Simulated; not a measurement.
# HfPt: how the settings move a single-point run

Aim: see which settings change the result for HfPt, by how much, and at what cost.

Computed with an electronic-structure code (reference: DFT, PBEsol, PAW with the program's default frozen-core files, scalar-relativistic, unless a step's input says otherwise).

**1. The structure to begin with**

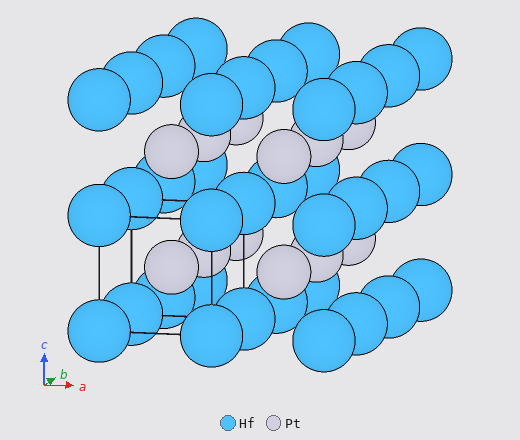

The starting structure, seen slightly off an axis (hafnium blue, platinum light grey). 2×3×2 cells are drawn. Atoms on the faces are drawn again on the opposite ones.

Structure file:

```cif
data_structure
_symmetry_space_group_name_H-M 'P 1'
_symmetry_Int_Tables_number 1
_cell_length_a 3.2300
_cell_length_b 3.2300
_cell_length_c 3.2300
_cell_angle_alpha 90.000
_cell_angle_beta 90.000
_cell_angle_gamma 90.000
_cell_volume 33.70
loop_
_atom_site_label
_atom_site_type_symbol
_atom_site_fract_x
_atom_site_fract_y
_atom_site_fract_z
_atom_site_occupancy
Hf1 Hf 0.00000 0.00000 0.00000 1
Pt1 Pt 0.50000 0.50000 0.50000 1
```

**2. Baseline**

The input, input.yaml:

```yaml
crystal:
  lattice:
    - [3.23, 0.0, 0.0]
    - [0.0, 3.23, 0.0]
    - [0.0, 0.0, 3.23]
  atoms:
    - { symbol: Hf, position: [0.0, 0.0, 0.0] }
    - { symbol: Pt, position: [0.5, 0.5, 0.5] }
kpoints:
  mp_grid: { grid: [11, 11, 11] }
  band_path:
    path:
      - [0.0, 0.0, 0.0]
      - [0.0, 0.5, 0.0]
      - [0.5, 0.5, 0.0]
      - [0.0, 0.0, 0.0]
      - [0.5, 0.5, 0.5]
      - [0.0, 0.5, 0.0]
      - [0.5, 0.5, 0.5]
      - [0.5, 0.5, 0.0]
    npoints: 5
scf:
  occupations: { method: fermi_dirac, width: 0.03 }
hamiltonian:
  xc: pbesol
  pseudopotentials: { kind: paw }
output:
  forces: true
  stress: true
  eigenvalues: true
  efg: { contact_densities: true }
```

Launch:

```bash
$ dft run input.yaml --threads 1 --pin off --max-ram 2048MiB --backend cpu --events-out ev --progress --plain --runs-dir out
```

From the output:

```text
[...]
Basis set: ecut = 420 eV, 691 PW (Γ), exchange–correlation on 48×48×48 points (8 copies of the dense FFT grid, shifted against one another)
[...]
k-points: 56 of 1331
[...]
SCF iter   1: F=—  HF=-27983.653767 eV  |F-HF|=—  |Δ(HF+E_count)|=         —  Δρ=6.22e-3  dr2=1.45e-2  ethr=1.77e-3  ⟨swp⟩=5.8  Hψ=5627  notcnv=0
preconditioner: auto → Kerker (q_TF=auto, 2.852 Å⁻¹)  [metal: Δε(μ)=0.011 eV  Ē_g=15.481 eV  σ=0.030 eV  W_gap=0.09  n_scr=18 (ndim 8)  ℏωp=37.3 eV  f_vac=0.000  D(μ)=2.50/eV (n_scr^D=26)]
SCF iter   2: F=—  HF=-27983.651504 eV  |F-HF|=—  |Δ(HF+E_count)|=   2.26e-3  Δρ=2.35e-3  dr2=1.14e-3  ethr=3.29e-5  ⟨swp⟩=2.0  Hψ=2479  notcnv=0  defer=1
[...]
SCF iter   6: F=—  HF=-27983.651182 eV  |F-HF|=—  |Δ(HF+E_count)|=   2.75e-6  Δρ=2.98e-5  dr2=1.57e-7  ethr=1.00e-8  ⟨swp⟩=2.2  Hψ=2696  notcnv=0  defer=1
SCF iter   7: F=-27983.651182 eV  HF=-27983.651182 eV  |F-HF|=1.51e-9  |Δ(HF+E_count)|=   2.39e-7  Δρ=9.51e-6  dr2=1.93e-8  ethr=2.27e-10  ⟨swp⟩=5.9  Hψ=5814  notcnv=0
[...]
SCF converged after 7 iterations
Free energy (F): -27983.651182 eV
[...]
E sigma→0 (E₀):  -27983.647828 eV
[...]
Fermi energy:    24.289917 eV
[...]
  P = ⅓ Tr σ = 13.0709 GPa (130.709 kbar)
[...]
```

Run time: 3.9 s. Hardware: 1 thread of Intel Xeon 6975P-C (Granite Rapids), shared host.

**3. Variant: occupations.method tetrahedron, dr2_threshold 1.0e-09, width left out**

input.yaml: that of step 2 with these lines changed.

```diff
@@ -22,3 +22,4 @@
 scf:
-  occupations: { method: fermi_dirac, width: 0.03 }
+  occupations: { method: tetrahedron }
+  convergence: { dr2_threshold: 1.0e-09 }
 hamiltonian:
```

Launch:

```bash
$ dft run input.yaml --threads 1 --pin off --max-ram 2048MiB --backend cpu --events-out ev --progress --plain --runs-dir out
```

Output (excerpt; [...] marks lines left out):

```text
Warning: output.forces, output.stress, relax.cell or npt_langevin: where a Kohn–Sham band that disperses or a degenerate level is filled in part under the method tetrahedron, the forces or the stress that this run publishes need not agree with its energy (scf.occupations.method in the [...]
Warning: output.stress: scf.convergence.dr2_threshold = 1e-9 eV is looser than the 2e-10 eV advised for a printed stress (1e-10 eV for each atom of the cell: 2). What an SCF threshold leaves in a stress goes as its square root, and in the free energy as the threshold itself, and one [...]
Hf, Pt: output.efg is read without spin–orbit coupling, which moves field gradients at and beside such atoms by some per cent and up to a factor of two; PAW files take it under magnetization.noncollinear and magnetization.spin_orbit
[...]
Pseudopotentials: kind: paw
Pseudopotential: Hf, paw, valence charge 26, recommended cutoff 420 eV (normal)
Pseudopotential: Pt, paw, valence charge 18, recommended cutoff 420 eV (normal)
Functional definition: PBEsol
[...]
Crystal: 2 atoms, lattice volume = 33.698 Å³
Basis set: ecut = 420 eV, 691 PW (Γ), exchange–correlation on 48×48×48 points (8 copies of the dense FFT grid, shifted against one another)
Bands: 27, of which v1, the nominal top of the filled ones, is band 22 counted from 1 (21 counted from 0)
Symmetry: 48 space group operations
Space group: Pm-3m (ITA 221), of the structure as read, at distance tolerance 3.2e-5 Å
k-points: 56 of 1331
[...]
SCF iter   1: F=—  HF=-27983.655051 eV  |F-HF|=—  |Δ(HF+E_count)|=         —  Δρ=6.16e-3  dr2=1.38e-2  ethr=1.77e-3  ⟨swp⟩=5.4  Hψ=5666  notcnv=0
[...]
SCF iter   9: F=-27983.652242 eV  HF=-27983.652242 eV  |F-HF|=7.28e-12  |Δ(HF+E_count)|=   3.59e-8  Δρ=3.15e-7  dr2=2.70e-11  ethr=2.27e-12  ⟨swp⟩=4.5  Hψ=5542  notcnv=0
[...]
NSCF: frozen V_eff on 36 k-points
SCF converged after 9 iterations
Stability not checked: this state was not tested for a lower state beside it, because cold or Methfessel-Paxton smearing, or corrected tetrahedra, fill the levels in a way that the test cannot read (fill_not_monotonic; see scf.lower_state_search)
Free energy (F): -27983.652242 eV
[...]
E sigma→0 (E₀):  -27983.652242 eV
Entropy (-TS):   -0.000103 eV (-0.051 meV/atom)
Fermi energy:    24.316321 eV
[...]
--- Forces (eV/Å), atoms counted from 1 ---
  atom   1  Hf     0.00000000     0.00000000    -0.00000000
  atom   2  Pt     0.00000000    -0.00000000    -0.00000000
[...]
--- Stress (GPa, compression-positive) ---
       13.173818       0.000000       0.000000
       -0.000000      13.173818       0.000000
        0.000000       0.000000      13.173818
  P = ⅓ Tr σ = 13.1738 GPa (131.738 kbar)
--- PAW observables at the nuclei: V_zz in 10²¹ V/m², potentials from the cell's mean, atoms counted from 1 ---
  atom   1  Hf V_zz =    -0.000000   η = 0.0000   by run symmetry: forbidden
            electrostatic potential = -14190.031657 V   contact ρ = 7519121.926243 e/Å³
  atom   2  Pt V_zz =    +0.000000   η = 0.0000   by run symmetry: forbidden
            electrostatic potential = -16126.925430 V   contact ρ = 12069631.534317 e/Å³
--- Band table (eV; the first three rows and the last of 56) ---
  k-point 0: bands = ["-74.7890", "-38.0174", "-28.9706", "-28.9706", "-28.9706", "-6.5607", "-6.5607", "-6.5607", "12.0509", "12.0509", "12.0509", "12.0612", "12.0612", "12.0612", "12.0750", "14.5931", "17.9472", "17.9472", "20.7553", "20.7553", "20.7553", "25.4791", "25.4791", [...]
[...]
```

Run time: 4 s. Hardware: 1 thread of Intel Xeon 6975P-C (Granite Rapids), shared host.

Changing the smearing and convergence setting moves the energy by -2.2 meV/atom (σ→0 values). Cost: 9 SCF cycles against 7.

**4. Changed: hubbard.sites [{species: Hf, l: d, u_eff: 5.0}], hubbard.double_counting fll**

input.yaml: that of step 2 with these lines changed.

```diff
@@ -26,2 +26,3 @@
   pseudopotentials: { kind: paw }
+  hubbard: { sites: [{ species: Hf, l: d, u_eff: 5.0 }], double_counting: fll }
 output:
```

Launch:

```bash
$ dft run input.yaml --threads 1 --pin off --max-ram 2048MiB --backend cpu --events-out ev --progress --plain --runs-dir out
```

Output (excerpt; [...] marks lines left out):

```text
Hf: projections on atomic orbitals take those of the free atom [Kr 4d10] 4f14 5s2 5p6 5d2 6s2, of charge +0.00 (hamiltonian.pseudopotentials.projection_atoms); the dataset's partial waves leave at most 4.9e-5 of an orbital's norm unspanned inside its sphere
Pt: projections on atomic orbitals take those of the free atom [Kr 4d10 4f14] 5s2 5p6 5d9 6s1, of charge +0.00 (hamiltonian.pseudopotentials.projection_atoms); the dataset's partial waves leave at most 9.1e-5 of an orbital's norm unspanned inside its sphere
Hf, Pt: output.efg is read without spin–orbit coupling, which moves field gradients at and beside such atoms by some per cent and up to a factor of two; PAW files take it under magnetization.noncollinear and magnetization.spin_orbit
[...]
[... 2 set-up lines as earlier in the session ...]
[...]
E sigma→0 (E₀):  -27978.425488 eV
Entropy (-TS):   -0.003529 eV (-1.765 meV/atom)
Fermi energy:    24.964874 eV
[...]
--- Forces (eV/Å), atoms counted from 1 ---
  atom   1  Hf    -0.00000000     0.00000000    -0.00000000
  atom   2  Pt     0.00000000    -0.00000000    -0.00000000
[...]
--- Stress (GPa, compression-positive) ---
       22.031238      -0.000000       0.000000
        0.000000      22.031238       0.000000
        0.000000       0.000000      22.031238
  P = ⅓ Tr σ = 22.0312 GPa (220.312 kbar)
--- PAW observables at the nuclei: V_zz in 10²¹ V/m², potentials from the cell's mean, atoms counted from 1 ---
  atom   1  Hf V_zz =    -0.000000   η = 0.0000   by run symmetry: forbidden
            electrostatic potential = -14189.624940 V   contact ρ = 7519161.900904 e/Å³
  atom   2  Pt V_zz =    +0.000000   η = 0.0000   by run symmetry: forbidden
            electrostatic potential = -16127.529854 V   contact ρ = 12069624.477504 e/Å³
--- Band table (eV; the first three rows and the last of 56) ---
[... band rows left out ...]
[...]
Occupation matrices written to <dir>
```

Wall time 6.4 s (1 thread of Intel Xeon 6975P-C (Granite Rapids), shared host).

Changing the Hubbard U moves the energy by +2.61 eV/atom, and the pressure goes from 13.1 to 22.0 GPa. The U term adds an energy of its own, so the shift says nothing about which run is better. Cost: 10 SCF cycles against 7, 6.4 s against 3.9 s.

**5. All runs together**

| run | ending | energy change | pressure (GPa) | gap (eV) | force (eV/Å) | cycles | time |
| --- | --- | --- | --- | --- | --- | --- | --- |
| reference | converged | 0 | 13.1 | 0.00 | 0.00 | 7 | 3.9 s |
| 1: occupations.method tetrahedron, dr2_threshold 1.0e-09, width left out | converged | -2.2 meV/atom (σ→0) | 13.2 | 0.00 | 0.00 | 9 | 4 s |
| 2: hubbard.sites [{species: Hf, l: d, u_eff: 5.0}], hubbard.double_counting fll | converged | +2.61 eV/atom (U changed: no physical gain or loss) | 22.0 | 0.00 | 0.00 | 10 | 6.4 s |

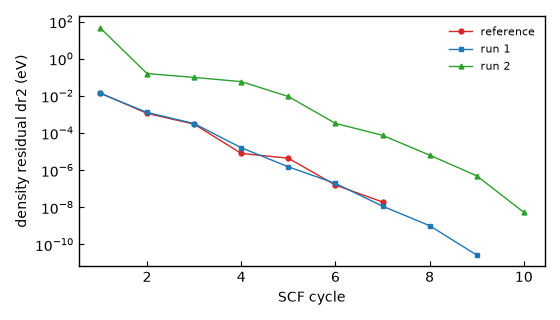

Residual by cycle in the longest SCF loop of each run; runs are numbered as in the table.

What this shows: «occupations.method tetrahedron, dr2_threshold 1.0e-09, width left out» moves the energy by -2.2 meV/atom. A changed U is a change of model: its shifts are not errors of convergence. The structure is not at rest: the sound run finds 13 GPa, so these are no properties of the relaxed crystal. 
